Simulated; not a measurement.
# H on the O site in Al₂O₃: how the atoms around it move

H on the O site in Al₂O₃, a crystal with space group R3̄c: charge state +2, in a supercell of 80 atoms whose total spin moment was set to 1 μB. The atoms were relaxed with PBEsol.

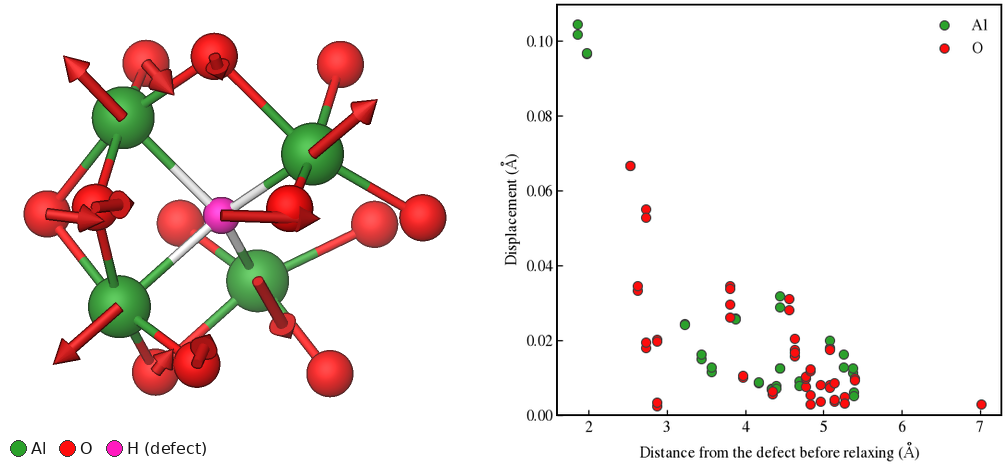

Left: the surroundings of the defect before relaxing, with arrows 13 times as long as the displacements. Right: how far each other atom moves.

The nearest neighbours of the H atom are four Al. Their distance from it grows from 1.92 to 2.03 Å on average. H itself leaves the site's centre by 0.11 Å. The largest displacement of another atom is 0.10 Å; beyond 4.8 Å, half the shortest distance between a defect and its periodic image, no atom moves by more than 0.03 Å.

Cost of the run (relaxation of atoms, PBEsol, spin-polarised, Al32HO47, 80 atoms, charge +2, k-mesh 1×1×1, cutoff 420 eV): 3 min of wall time on 4 threads of Arm Neoverse V1, shared host.
